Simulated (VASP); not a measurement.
# MnS: density of states

MnS (space group I4̄m2, No. 119), with a = 3.940 Å and c = 5.460 Å. Computed with r²SCAN in VASP (9 × 9 × 9 k-points). The cell was relaxed with r²SCAN. Zero is the top of the valence band.

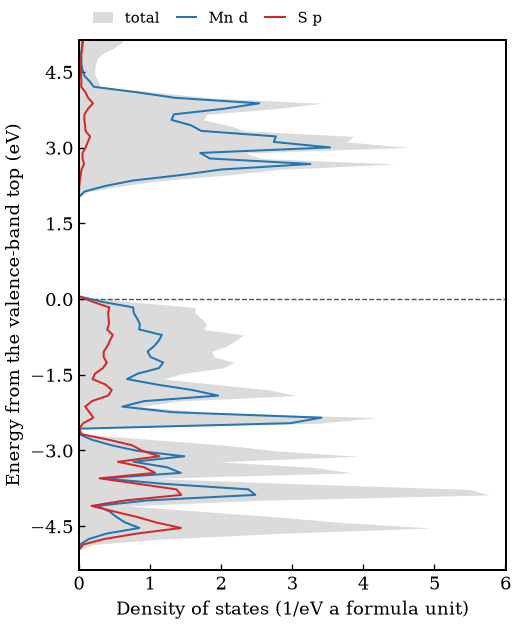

**How wide is the gap?** 2.13 eV.

**What is the uppermost eV of filled states made of?** Mainly Mn d (about 50 %).

**And the first eV of empty states?** Mostly Mn d (about 70 %).

Without a Hubbard U, r²SCAN as a rule gives much too small a gap for compounds whose d electrons are localised. Shares are parts of the total, and like the curves by orbital they count only what lies inside spheres round the atoms.

Run time: 9 min on 4 MPI ranks of Intel Xeon Platinum 8488C (Sapphire Rapids), shared host (VASP, SCF and DOS, r2SCAN, spin-polarised, MnS, 4 atoms, k-mesh 9×9×9, cutoff 400 eV).
